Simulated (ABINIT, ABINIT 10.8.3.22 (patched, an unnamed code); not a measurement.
# Na2H6Pt (Fm-3m): G0W0 on several meshes in ABINIT

Wanted: mesh dependence and cost of G0W0 for Na2H6Pt (Fm-3m).

Program: ABINIT 10.8.3.22 (patched build). Level of theory: LDA and many-body steps on it, plane waves. Results are calculated unless marked as measured.

### Step 1. Starting point

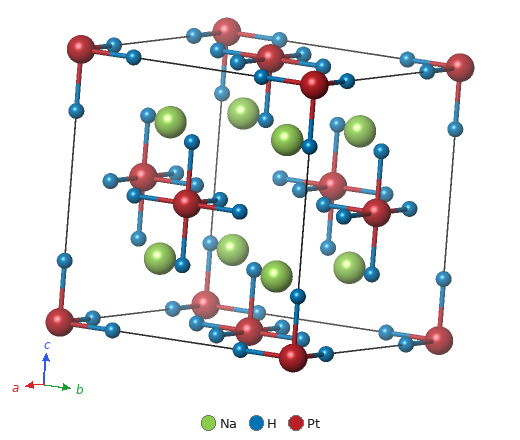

Start, viewed from a free direction; sodium green, hydrogen blue, platinum red. This picture shows the conventional cell, with its axes. Some periodic images of atoms are drawn too.

The cell and positions are those that the Materials Project relaxed with its own functionals (PBE, PBE+U or r2SCAN), kept fixed. Spin-orbit coupling is left out unless a step names it.

### Step 2. Empty states on the mesh, 2×2×2 mesh, 192 bands

This step: ABINIT 10.8.3.22 (patched build); DFT, LDA, plane waves, norm-conserving pseudopotentials.

The sums over transitions need many empty states on a uniform mesh; this step solves for them.

run.abi reads:

```
acell 3*1.0 Angstrom
rprim 
  0.000000000000 3.629315950000 3.629315950000
  3.629315950000 0.000000000000 3.629315950000
  3.629315950000 3.629315950000 0.000000000000
ntypat 3
znucl 11 1 78
natom 9
typat 1 1 2 2 2 2 2 2 3
xred 
  0.750000000000 0.750000000000 0.750000000000
  0.250000000000 0.250000000000 0.250000000000
  0.774464350000 0.774464350000 0.225535650000
  0.225535650000 0.774464350000 0.225535650000
  0.774464350000 0.225535650000 0.225535650000
  0.225535650000 0.225535650000 0.774464350000
  0.774464350000 0.225535650000 0.774464350000
  0.225535650000 0.774464350000 0.774464350000
  0.000000000000 0.000000000000 0.000000000000
pp_dirpath "pseudos"
pseudos "Na.upf, H.upf, Pt.upf"
ecut 38
ngkpt 2 2 2
nshiftk 1
shiftk 0 0 0
kptopt 1
chksymbreak 0
iscf -2
irdden 1
istwfk *1
nband 192
nbdbuf 16
tolwfr 1e-09
nstep 60
prtvol 0
indata_prefix "in"
outdata_prefix "out"
tmpdata_prefix "tmp"
```

The run is started by

```console
$ abinit run.abi > log
```

Numbers of over 12 decimals in the logs are rounded to 6 here.

Log:

```text
.Version 10.8.3.22 of ABINIT. v10.8.2 released Aug 2026.

 Symmetries : space group Fm -3 m (#225); Bravais cF (face-center cubic)
[... echo of the input left out ...]
== DATASET  1 ==================================================================
-   mpi_nproc: 1, omp_nthreads: -1 (-1 if OMP is not activated)

--- !DatasetInfo
iteration_state: {dtset: 1, }
dimensions: {natom: 9, nkpt: 3, mband: 192, nsppol: 1, nspinor: 1, nspden: 1, mpw: 7239, }
cutoff_energies: {ecut:  38.0, pawecutdg:  -1.0, }
[...]
2.82422    2.82422    2.83286    2.84716    2.84716    2.85753    2.85753    2.85753
   2.86428    2.86428    2.86428    3.04082    3.04408    3.09197    3.09518    3.09763
 prteigrs : prtvol=0 or 1, do not print more k-points.

== END DATASET(S) ==============================================================
================================================================================

 -outvars: echo values of variables after computation  --------
            nband         192
             nkpt           3
          spgroup         225
 [... the other variables as echoed above ...]

 Calculation completed.
```

Elapsed: 2.8 min, on 1 MPI rank of Arm Neoverse V2, shared host; peak memory 0.15 GiB.

Numbers from this step:

```yaml
gap: 3.341 eV
k_of_the_valence_top: 0.5, 0, 0
k_of_the_conduction_bottom: 0.5, 0.5, 0
least_direct_gap: 4.115 eV
k_points_computed: 3
lowest_point_of_the_top_converged_band_above_the_valence_top: 75.9247 eV
```

On this mesh the gap is 3.341 eV.

The density comes from a self-consistent run that is not shown.

### Step 3. Screening, 2×2×2 mesh, 84 bands, screening to 114.3 eV

The RPA dielectric matrix is built and inverted for each q.

This step: RPA screening on LDA, plane waves, norm-conserving pseudopotentials.

Edit run.abi of step 2 so:

```diff
@@ -27,10 +27,11 @@
 chksymbreak 0
-iscf -2
-irdden 1
 istwfk *1
-nband 192
-nbdbuf 16
-tolwfr 1e-09
-nstep 60
-prtvol 0
+occopt 1
+irdwfk 1
+optdriver 3
+nband 84
+ecuteps 4.2
+inclvkb 2
+awtr 1
+symchi 1
 indata_prefix "in"
```

The run is started by

```console
$ abinit run.abi > log
```

Log:

```text
.Version 10.8.3.22 of ABINIT. v10.8.2 released Aug 2026.

 Symmetries : space group Fm -3 m (#225); Bravais cF (face-center cubic)
[... echo of the input left out ...]
== DATASET  1 ==================================================================
-   mpi_nproc: 1, omp_nthreads: -1 (-1 if OMP is not activated)

--- !DatasetInfo
iteration_state: {dtset: 1, }
dimensions: {natom: 9, nkpt: 3, mband: 84, nsppol: 1, nspinor: 1, nspden: 1, mpw: 7239, }
cutoff_energies: {ecut:  38.0, pawecutdg:  -1.0, }
electrons: {nelect:   4.20000000E+01, charge:   0.00000000E+00, occopt:   1.00000000E+00, tsmear:   1.00000000E-02, }

 SCREENING: Calculation of the susceptibility and dielectric matrices

 Based on a program developped by R.W. Godby, V. Olevano, G. Onida, and L. Reining.
 Incorporated in ABINIT by V. Olevano, G.-M. Rignanese, and M. Torrent.
.Using double precision arithmetic ; gwpc =  8

[... cell and pseudopotentials left out ...]
--------------------------------------------------------------------------------

 ==== K-mesh for the wavefunctions ====
 Number of points in the irreducible wedge :     3
[... list of points left out ...]
 Together with 48 symmetry operations and time-reversal symmetry
 yields     8 points in the full Brillouin Zone.

 ==== Q-mesh for the screening function ====
 Number of points in the irreducible wedge :     3
[... list of points left out ...]
 Together with 48 symmetry operations and time-reversal symmetry
 yields     8 points in the full Brillouin Zone.

 setmesh: FFT mesh size selected  =    36x   36x   36
          total number of points  =        46656

 vcoul_init : cutoff-mode = AUXILIARY_FUNCTION
 q-points for optical limit:   1
     1)      0.000010    0.000020    0.000030

- screening: taking advantage of time-reversal symmetry
- Maximum band index for partially occupied states nbvw = 21
- Remaining bands to be divided among processors   nbcw = 63
- Number of bands treated by each node ~63

 Number of electrons calculated from density =   42.0000; Expected =   42.0000
 average of density, n =  0.065095
 r_s =    1.5421
 omega_plasma =   24.6110 [eV]

 calculating chi0 at frequencies [eV] :
  1    0.000000E+00    0.000000E+00
  2    0.000000E+00    2.461103E+01

--------------------------------------------------------------------------------
  q-point number  1        q = ( 0.000000, 0.000000, 0.000000) [r.l.u.]
--------------------------------------------------------------------------------
[... chi0 elements left out ...]
 For q-point:  0.000010 0.000020 0.000030
  dielectric constant =   4.1050
  dielectric constant without local fields =   5.0990

  Average fulfillment of the sum rule on Im[epsilon] for q-point    1 :     42.85  [%]
[... wings left out ...]
  q-point number  2        q = ( 0.500000, 0.000000, 0.000000) [r.l.u.]
--------------------------------------------------------------------------------
[... chi0 elements left out ...]
  Average fulfillment of the sum rule on Im[epsilon] for q-point    2 :     49.60  [%]

 [... 1 further q-points ...]
```

Wall time 31 s (1 MPI rank); peak memory 0.41 GiB.

This step gave:

| Item | Value |
| --- | --- |
| ε∞ with local fields, on this mesh, along the program's q direction | 4.105 |
| the same without local fields | 5.099 |
| plasma frequency | 24.61 eV |
| plane waves in the screening matrix | 283 |

Local fields lower ε∞ by 19 %. On a Γ-centred mesh this coarse the value itself is usually too large, while a short band sum pulls it down.

### Step 4. 2×2×2

The self-energy is evaluated for the states that the input lists, and the levels follow from it, in one-shot runs by the linearised quasiparticle equation.

This step: G0W0 on LDA, plane waves, norm-conserving pseudopotentials.

Edit run.abi of step 3 so:

```diff
@@ -30,8 +30,19 @@
 irdwfk 1
-optdriver 3
+optdriver 4
 nband 84
+gwcalctyp 0
+ecutsigx 38
+symsigma 1
+nkptgw 3
+kptgw 
+  0.5000000000 0.0000000000 0.0000000000
+  0.5000000000 0.5000000000 0.0000000000
+  0.0000000000 0.0000000000 0.0000000000
+bdgw 
+  20 23
+  20 23
+  19 24
 ecuteps 4.2
-inclvkb 2
-awtr 1
-symchi 1
+irdscr 1
+ppmodel 1
 indata_prefix "in"
```

The run is started by

```console
$ abinit run.abi > log
```

Log:

```text
.Version 10.8.3.22 of ABINIT. v10.8.2 released Aug 2026.

 Symmetries : space group Fm -3 m (#225); Bravais cF (face-center cubic)
[... echo of the input left out ...]
== DATASET  1 ==================================================================
-   mpi_nproc: 1, omp_nthreads: -1 (-1 if OMP is not activated)

--- !DatasetInfo
iteration_state: {dtset: 1, }
dimensions: {natom: 9, nkpt: 3, mband: 84, nsppol: 1, nspinor: 1, nspden: 1, mpw: 7239, }
cutoff_energies: {ecut:  38.0, pawecutdg:  -1.0, }
electrons: {nelect:   4.20000000E+01, charge:   0.00000000E+00, occopt:   1.00000000E+00, tsmear:   1.00000000E-02, }

 SIGMA: Calculation of the GW corrections

 Based on a program developped by R.W. Godby, V. Olevano, G. Onida, and L. Reining.
 Incorporated in ABINIT by V. Olevano, G.-M. Rignanese, and M. Torrent.
.Using double precision arithmetic ; gwpc =  8

[... cell and pseudopotentials left out ...]
--------------------------------------------------------------------------------

 ==== K-mesh for the wavefunctions ====
 Number of points in the irreducible wedge :     3
[... list of points left out ...]
 Together with 48 symmetry operations and time-reversal symmetry
 yields     8 points in the full Brillouin Zone.

 ==== Q-mesh for screening function ====
 Number of points in the irreducible wedge :     3
[... list of points left out ...]
 Together with 48 symmetry operations and time-reversal symmetry
 yields     8 points in the full Brillouin Zone.

 vcoul_init : cutoff-mode = AUXILIARY_FUNCTION
 q-points for optical limit:   1
     1)      0.000010    0.000020    0.000030
 setmesh: FFT mesh size selected  =    54x   54x   54
          total number of points  =       157464

 Number of electrons calculated from density =   42.0000; Expected =   42.0000
 average of density, n =  0.065095
 r_s =    1.5421
 omega_plasma =   24.6110 [eV]

 === KS Band Gaps ===
  >>>> For spin  1
   Minimum direct gap =   4.1149 [eV], located at k-point      :   0.5000  0.5000  0.0000
   Fundamental gap    =   3.3410 [eV], Top of valence bands at :   0.5000  0.0000  0.0000
                                       Bottom of conduction at :   0.5000  0.5000  0.0000
 SIGMA fundamental parameters:
 PLASMON POLE MODEL  1
 number of plane-waves for SigmaX                 7239
 number of plane-waves for SigmaC and W            283
 number of plane-waves for wavefunctions          7239
 number of bands                                    84
 number of independent spin polarizations            1
 number of spinorial components                      1
 number of k-points in IBZ                           3
 number of q-points in IBZ                           3
 number of symmetry operations                      48
 number of k-points in BZ                            8
 number of q-points in BZ                            8
 number of frequencies for dSigma/dE                 9
 frequency step for dSigma/dE [eV]                0.25
 number of omega for Sigma on real axis              0
 max omega for Sigma on real axis  [eV]           0.00
 zcut for avoiding poles [eV]                     0.10

 EPSILON^-1 parameters (SCR file):
 dimension of the eps^-1 matrix on file            283
 dimension of the eps^-1 matrix used               283
 number of plane-waves for wavefunctions          7239
 number of bands                                    84
 number of q-points in IBZ                           3
 number of frequencies                               2
 number of real frequencies                          1
 number of imag frequencies                          1

 matrix elements of self-energy operator (all in [eV])

 Perturbative Calculation

--- !SelfEnergy_ee
iteration_state: {dtset: 1, }
kpoint     : [   0.500,    0.000,    0.000, ]
spin       : 1
KS_gap     :    5.659
QP_gap     :    8.051
Delta_QP_KS:    2.392
data: !SigmaeeData |
     Band     E0 <VxcDFT>   SigX SigC(E0)      Z dSigC/dE  Sig(E)    E-E0       E
       20   0.268 -12.043 -14.985   2.049   0.816  -0.225 -12.772  -0.729  -0.461
       21   0.268 -12.043 -14.985   2.049   0.816  -0.225 -12.772  -0.729  -0.461
       22   5.927 -13.071  -8.494  -2.573   0.830  -0.205 -11.408   1.663   7.590
       23   5.927 -13.071  -8.494  -2.573   0.830  -0.205 -11.408   1.663   7.590

--- !SelfEnergy_ee
iteration_state: {dtset: 1, }
kpoint     : [   0.500,    0.500,    0.000, ]
spin       : 1
KS_gap     :    4.115
QP_gap     :    6.401
Delta_QP_KS:    2.286
data: !SigmaeeData |
     Band     E0 <VxcDFT>   SigX SigC(E0)      Z dSigC/dE  Sig(E)    E-E0       E
       20  -0.506 -11.507 -14.575   2.077   0.815  -0.227 -12.314  -0.808  -1.314
       21  -0.506 -11.507 -14.575   2.077   0.815  -0.227 -12.314  -0.808  -1.314
[...]
--- !SelfEnergy_ee
iteration_state: {dtset: 1, }
kpoint     : [   0.000,    0.000,    0.000, ]
spin       : 1
KS_gap     :    5.839
QP_gap     :    8.091
Delta_QP_KS:    2.252
data: !SigmaeeData |
     Band     E0 <VxcDFT>   SigX SigC(E0)      Z dSigC/dE  Sig(E)    E-E0       E
[...]
22   5.910  -9.452  -4.524  -3.161   0.844  -0.184  -7.960   1.492   7.402
       23   7.578 -14.647  -9.643  -2.713   0.820  -0.219 -12.768   1.879   9.458
       24   7.578 -14.647  -9.643  -2.713   0.820  -0.219 -12.768   1.879   9.458

 New Fermi energy :        8.499005E-02 Ha ,    2.312697E+00 eV

 === QP Band Gaps ===
  >>>> For spin  1
   Minimum direct gap =   6.4005 [eV], located at k-point      :   0.5000  0.5000  0.0000
   Fundamental gap    =   5.5480 [eV], Top of valence bands at :   0.5000  0.0000  0.0000
                                       Bottom of conduction at :   0.5000  0.5000  0.0000

== END DATASET(S) ==============================================================
================================================================================

 -outvars: echo values of variables after computation  --------
           etotal      0.0000000000E+00
            nband          84
             nkpt           3
          spgroup         225
 [... the other variables as echoed above ...]

 Calculation completed.
```

The job ended after 19 s (1 MPI rank; peak memory 0.35 GiB).

Numbers from this step:

```
G0W0 gap on the points computed              : 5.548 eV
starting gap on the mesh                     : 3.341 eV
k of the valence top                         : 0.5, 0, 0
k of the conduction bottom                   : 0.5, 0.5, 0
Z at the valence top                         : 0.816
Z at the conduction bottom                   : 0.837
least direct G0W0 gap on the computed points : 6.401 eV
```

The gap on the mesh goes from 3.34 eV to 5.55 eV, a correction of +2.21 eV.

### Step 5. Empty states on the mesh, 4×4×4 mesh, 92 bands

This step: DFT, LDA, plane waves, norm-conserving pseudopotentials.

Edit run.abi of step 4 so:

```diff
@@ -22,3 +22,3 @@
 ecut 38
-ngkpt 2 2 2
+ngkpt 4 4 4
 nshiftk 1
@@ -27,22 +27,10 @@
 chksymbreak 0
+iscf -2
+irdden 1
 istwfk *1
-occopt 1
-irdwfk 1
-optdriver 4
-nband 84
-gwcalctyp 0
-ecutsigx 38
-symsigma 1
-nkptgw 3
-kptgw 
-  0.5000000000 0.0000000000 0.0000000000
-  0.5000000000 0.5000000000 0.0000000000
-  0.0000000000 0.0000000000 0.0000000000
-bdgw 
-  20 23
-  20 23
-  19 24
-ecuteps 4.2
-irdscr 1
-ppmodel 1
+nband 92
+nbdbuf 8
+tolwfr 1e-09
+nstep 60
+prtvol 0
 indata_prefix "in"
```

The run is started by

```console
$ abinit run.abi > log
```

Log:

```text
.Version 10.8.3.22 of ABINIT. v10.8.2 released Aug 2026.

 Symmetries : space group Fm -3 m (#225); Bravais cF (face-center cubic)
[... echo of the input left out ...]
== DATASET  1 ==================================================================
-   mpi_nproc: 1, omp_nthreads: -1 (-1 if OMP is not activated)

--- !DatasetInfo
iteration_state: {dtset: 1, }
dimensions: {natom: 9, nkpt: 8, mband: 92, nsppol: 1, nspinor: 1, nspden: 1, mpw: 7261, }
cutoff_energies: {ecut:  38.0, pawecutdg:  -1.0, }
[...]
1.20624    1.24818    1.28366    1.39632    1.49036    1.49036    1.49063    1.49063
   1.49063    1.55290    1.57200    1.57200    1.57200    1.65661    1.65661    1.65661
   1.65739    1.65739    1.74009    1.74010
 prteigrs : prtvol=0 or 1, do not print more k-points.

== END DATASET(S) ==============================================================
================================================================================

 -outvars: echo values of variables after computation  --------
            nband          92
             nkpt           8
          spgroup         225
 [... the other variables as echoed above ...]

 Calculation completed.
```

Run time: 2.1 min. Hardware: 1 MPI rank; peak memory 0.16 GiB.

This step gave:

```yaml
gap: 3.337 eV
k_of_the_valence_top: -0.25, 0.25, 0
k_of_the_conduction_bottom: 0.5, 0.5, 0
least_direct_gap: 4.115 eV
k_points_computed: 8
lowest_point_of_the_top_converged_band_above_the_valence_top: 40.58 eV
```

On this mesh the gap is 3.337 eV.

### Step 6. Screening, 4×4×4 mesh, 84 bands, screening to 114.3 eV

This step: RPA screening on LDA, plane waves, norm-conserving pseudopotentials.

Edit run.abi of step 5 so:

```diff
@@ -27,10 +27,11 @@
 chksymbreak 0
-iscf -2
-irdden 1
 istwfk *1
-nband 92
-nbdbuf 8
-tolwfr 1e-09
-nstep 60
-prtvol 0
+occopt 1
+irdwfk 1
+optdriver 3
+nband 84
+ecuteps 4.2
+inclvkb 2
+awtr 1
+symchi 1
 indata_prefix "in"
```

The run is started by

```console
$ abinit run.abi > log
```

Log:

```text
.Version 10.8.3.22 of ABINIT. v10.8.2 released Aug 2026.

 Symmetries : space group Fm -3 m (#225); Bravais cF (face-center cubic)
[... echo of the input left out ...]
== DATASET  1 ==================================================================
-   mpi_nproc: 1, omp_nthreads: -1 (-1 if OMP is not activated)

--- !DatasetInfo
iteration_state: {dtset: 1, }
dimensions: {natom: 9, nkpt: 8, mband: 84, nsppol: 1, nspinor: 1, nspden: 1, mpw: 7261, }
cutoff_energies: {ecut:  38.0, pawecutdg:  -1.0, }
electrons: {nelect:   4.20000000E+01, charge:   0.00000000E+00, occopt:   1.00000000E+00, tsmear:   1.00000000E-02, }

 SCREENING: Calculation of the susceptibility and dielectric matrices

 Based on a program developped by R.W. Godby, V. Olevano, G. Onida, and L. Reining.
 Incorporated in ABINIT by V. Olevano, G.-M. Rignanese, and M. Torrent.
.Using double precision arithmetic ; gwpc =  8

[... cell and pseudopotentials left out ...]
--------------------------------------------------------------------------------

 ==== K-mesh for the wavefunctions ====
 Number of points in the irreducible wedge :     8
[... list of points left out ...]
 Together with 48 symmetry operations and time-reversal symmetry
 yields    64 points in the full Brillouin Zone.

 ==== Q-mesh for the screening function ====
 Number of points in the irreducible wedge :     8
[... list of points left out ...]
 Together with 48 symmetry operations and time-reversal symmetry
 yields    64 points in the full Brillouin Zone.

 setmesh: FFT mesh size selected  =    36x   36x   36
          total number of points  =        46656

 vcoul_init : cutoff-mode = AUXILIARY_FUNCTION
 q-points for optical limit:   1
     1)      0.000010    0.000020    0.000030

- screening: taking advantage of time-reversal symmetry
- Maximum band index for partially occupied states nbvw = 21
- Remaining bands to be divided among processors   nbcw = 63
- Number of bands treated by each node ~63

 Number of electrons calculated from density =   42.0000; Expected =   42.0000
 average of density, n =  0.065095
 r_s =    1.5421
 omega_plasma =   24.6110 [eV]

 calculating chi0 at frequencies [eV] :
  1    0.000000E+00    0.000000E+00
  2    0.000000E+00    2.461103E+01

--------------------------------------------------------------------------------
  q-point number  1        q = ( 0.000000, 0.000000, 0.000000) [r.l.u.]
--------------------------------------------------------------------------------
[... chi0 elements left out ...]
 For q-point:  0.000010 0.000020 0.000030
  dielectric constant =   3.3011
  dielectric constant without local fields =   4.1511

  Average fulfillment of the sum rule on Im[epsilon] for q-point    1 :     43.03  [%]
[... wings left out ...]
  q-point number  2        q = ( 0.250000, 0.000000, 0.000000) [r.l.u.]
--------------------------------------------------------------------------------
[... chi0 elements left out ...]
  Average fulfillment of the sum rule on Im[epsilon] for q-point    2 :     55.09  [%]

 [... 6 further q-points ...]
```

Wall time 3.4 min (1 MPI rank); peak memory 0.76 GiB.

Numbers from this step:

| Quantity | Value |
| --- | --- |
| ε∞ with local fields, on this mesh, along the program's q direction | 3.301 |
| the same without local fields | 4.151 |
| plasma frequency | 24.61 eV |
| plane waves in the screening matrix | 283 |

[end of part 1 of 2]

[Paths, hosts, dates, memory and timing lines, banners, echoed tables and standing remarks are left out of the program output.]

[Logs are printed without paths, hosts, clocks, repeated set-up lines and the standing remarks that a program may print on its own settings, such as how far it seeks lower states.]

[Runs of the session that timed out or met a known fault of the program may be left out.]

[Hosts, paths, dates, database ids (printed as entryN), source tags and the programs' standing remarks are cut or masked in the printed files.]

[G0W0 gaps are taken among the corrected bands and points alone; a level outside them can change the order at an edge.]

[Where the unnamed code stands beside ABINIT at settings called matched, ABINIT's density can come from a denser mesh and the files from another edition; pairs whose starting gaps differed by over 0.03 eV were left out, so agreement reads better than it is.]
